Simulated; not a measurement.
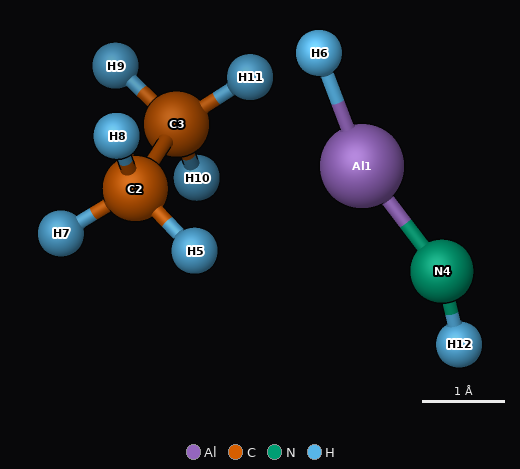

**Figure 1.** The input geometry (ball-and-stick view, seen at a tilt; atoms are numbered from 1 in the order of the input). Sticks mark near contacts. Bond lengths as drawn: Al–H 1.56 Å, Al–N 1.63 Å, C–C 1.52 Å, C–H 1.09 to 1.10 Å and H–N 1.00 Å.

# Run report: C$_{2}$H$_{8}$AlN, single-point calculation

- system: C$_{2}$H$_{8}$AlN
- method: RKS PBE0-D4/def2-TZVPP

The geometry is the product side of a reaction. The reaction was set up to form C2–H5 and to break Al1–C2 and N4–H5 (atoms counted from 1 in the order of the input); sticks are drawn by distance alone. The geometry comes from this level: PBE0-D4/def2-TZVP.

## Input file
```yaml
crystal:
  periodic: [false, false, false]
  atoms:
    - {symbol: Al, position_ang: [-1.603013, -1.073580, 0.585661]}
    - {symbol: C, position_ang: [0.385804, 1.179522, -0.081737]}
    - {symbol: C, position_ang: [1.519840, 0.175513, 0.026244]}
    - {symbol: N, position_ang: [-2.330248, -1.750270, -0.707052]}
    - {symbol: H, position_ang: [-0.464191, 0.773515, -0.651151]}
    - {symbol: H, position_ang: [-1.235358, -0.752554, 2.068894]}
    - {symbol: H, position_ang: [0.696273, 2.077041, -0.621439]}
    - {symbol: H, position_ang: [0.029389, 1.501045, 0.900704]}
    - {symbol: H, position_ang: [2.378461, 0.604958, 0.546224]}
    - {symbol: H, position_ang: [1.851793, -0.155623, -0.959188]}
    - {symbol: H, position_ang: [1.230159, -0.721027, 0.585932]}
    - {symbol: H, position_ang: [-2.459010, -1.858442, -1.693192]}
basis:
  gaussian: {orbitals: def2-TZVPP}
hamiltonian: {xc: pbe0, dispersion: d4}
output: {orbitals: {seedname: orbitals}}
```

Run on 4 threads of Arm Neoverse V2, 23 GiB of memory available, shared host.

Launch command:
```bash
dft run in.yaml --threads 4 --pin off --events-out ev --progress --plain --max-ram 9574MiB
```

## Log
```
Functional definition: PBE0
  name "PBE0"
  cite "Adamo & Barone, J. Chem. Phys. 110, 6158 (1999) doi:10.1063/1.478522"
  cite "Perdew, Burke & Ernzerhof, Phys. Rev. Lett. 77, 3865 (1996) doi:10.1103/PhysRevLett.77.3865"
  parent pbe
  parameter a = 0.25
  parameter kappa = 0.804
  parameter beta = 0.06672455060314922
  exchange = (1 - a)*pbe_x(kappa = kappa, mu = beta*pi^2/3) + a*exact_x
  correlation = pbe_c(beta = beta)
1287 factors; their error is unknown
mean field evaluation 1: about -10265.1226 eV, gradient 9.3e1 eV
mean field evaluation 2: about -10171.8626 eV, gradient 1.6e2 eV
mean field evaluation 4: about -10283.3261 eV, gradient 1.6e1 eV
mean field evaluation 8: about -10283.9409 eV, gradient 2.0e-1 eV
mean field evaluation 16: about -10283.9402 eV, gradient 4.2e-4 eV
mean field -10283.94024220 eV, -377.9278331959 hartree, gradient 2.3e-5 eV, S^2 0.000000; 0 other end points of the search recorded, 0 dependent functions left out
reference -10283.94027828 eV, -377.9278345216 hartree; 20, 20 occupied and 227, 227 virtual orbitals, 1287 factors
Total energy: -10284.11234497 eV, -377.9341578558 hartree
```

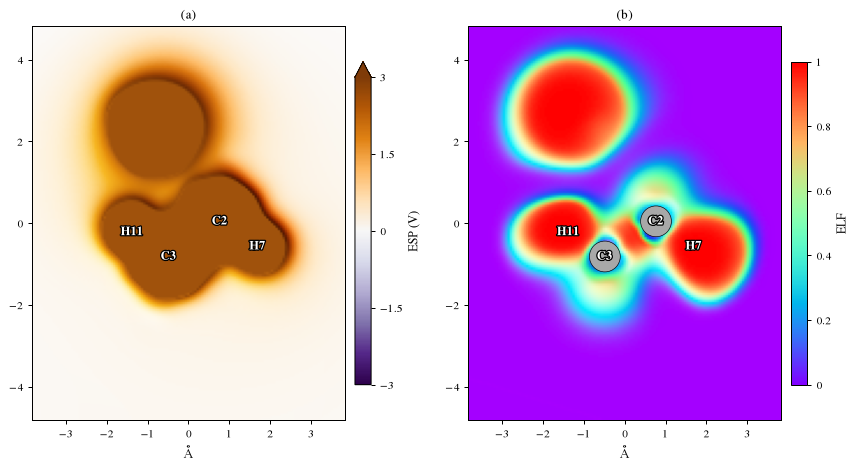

**Figure 2.** (a) molecular electrostatic potential; (b) electron localisation function on the plane of atoms C2, C3 and H11. Grey discs, where drawn, cover atomic cores. The section cuts through C and H sites. C–C (1.52 Å): the ELF peaks at about 0.95 between the atoms, as expected for localised, shared-pair bonding. C–H (1.09 Å): the ELF climbs to about 1 towards the hydrogen, as it does in any bond to H; a covalent bond by its length. The potential has no marked negative region in this plane.

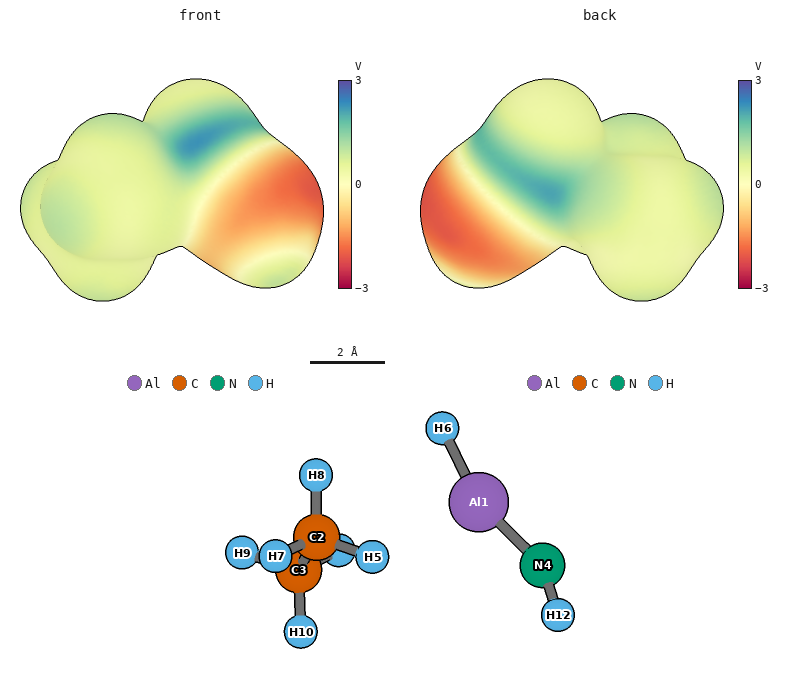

**Figure 3.** The molecular electrostatic potential painted on the density surface at 0.002 e/bohr³, seen at a tilt and from behind; red is negative and blue positive. The bare structure is drawn below in the same view. A positive charge is drawn to the negative regions and a negative charge to the positive ones.

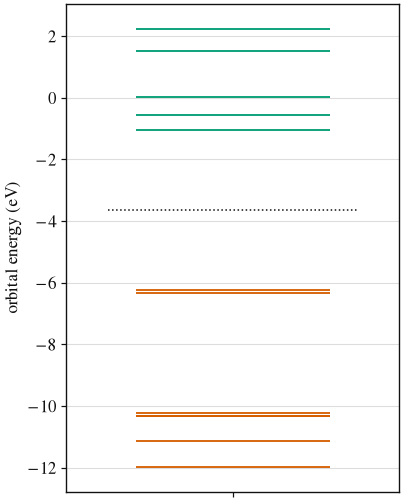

**Figure 4.** Orbital energies near the frontier; the dotted line parts filled from empty levels, and levels within 0.02 eV of each other stand side by side. Highest filled −6.25 eV, lowest empty −1.05 eV, 5.20 eV apart.

## Summary

- outcome: converged
- total energy: −10284.1123 eV
- mean-field energy: −10283.9403 eV
- dispersion energy: −0.1721 eV
- SCF solution under orbital rotations: stable
- HOMO: −6.25 eV
- LUMO: −1.05 eV
- wall time: 2.3 s (CPU time 8.5 s)
- peak memory: 0.5 GiB
